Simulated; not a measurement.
# Phonon dispersion of Ta

Ta in the cubic space group Im3̄m, a = 3.281 Å. The plot shows phonons computed with PBEsol from force constants that density-functional perturbation theory gave on 4 × 4 × 4 wavevectors (a plane-wave cutoff of 420 eV and 24 × 24 × 24 k-points), at the computed lattice constants. The density of states beside it is slightly smoothed.

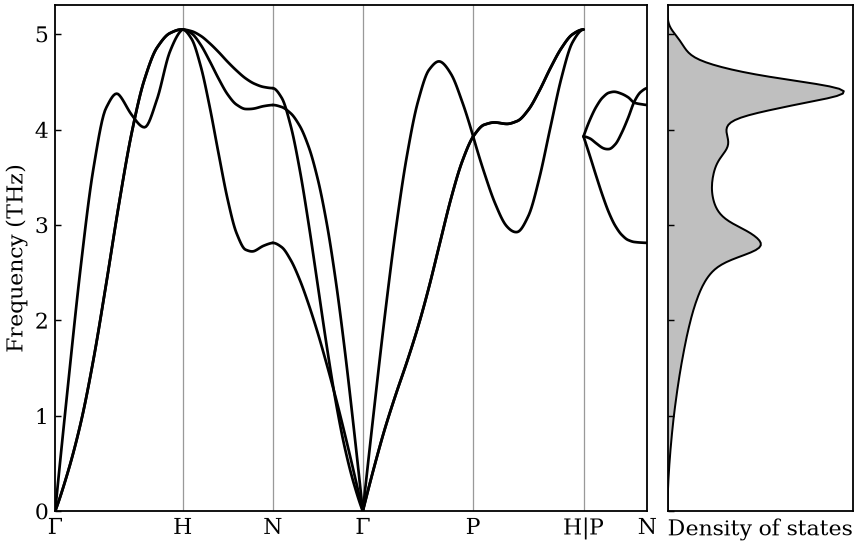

## Exercises

1. How many atoms does the primitive cell hold, judging by the number of branches?
2. Which of the acoustic branches coincide along a line from Γ?
3. What is the highest frequency on the path, in THz and in meV?

## Answers

1. One: there are 3 branches, three for each atom.
2. Along Γ–P, for example, the two lowest branches coincide: they are the transverse acoustic pair, which reaches 3.93 THz at P.
3. 5.05 THz, which is 20.9 meV.

Run time: 8.1 min on 4 threads of Arm Neoverse N1, shared host (DFPT phonons, PBEsol, Ta, 1 atom, k-mesh 24×24×24, cutoff 420 eV, q-mesh 4×4×4).
